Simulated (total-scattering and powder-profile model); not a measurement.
# G(r) of RhB with X-rays and with neutrons

RhB, hexagonal, space group P6₃/mmc (No. 194), with a = 3.377 Å and c = 4.096 Å (computed by DFT). Both functions were computed from this structure, cut at Q = 24 Å⁻¹.

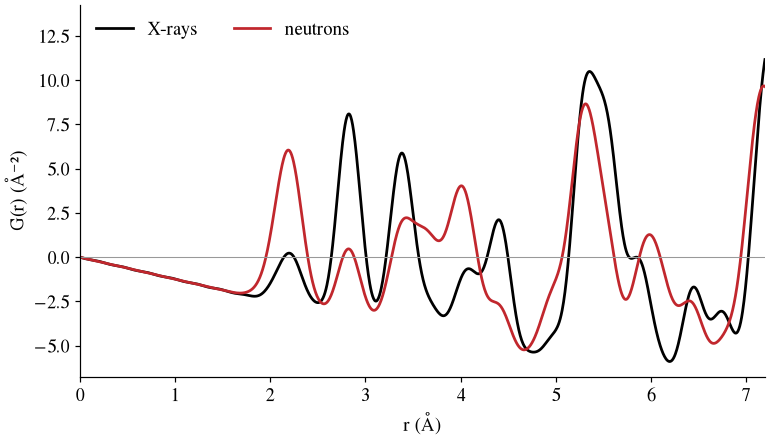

Every pair of atoms contributes at the same distance to both curves, but not with the same weight, since it counts by the product of what both atoms scatter. Rh–Rh pairs, nearest at 2.83 Å, have a weight of 3.24 with X-rays and 1.11 with neutrons (1 would be a pair of average scatterers). X-rays weigh atoms by their electrons (Rh 45 and B 5), neutrons by nuclear scattering lengths (Rh 5.9 fm and B 5.3 fm). Whether RhB takes this structure at room conditions isn't tested here.
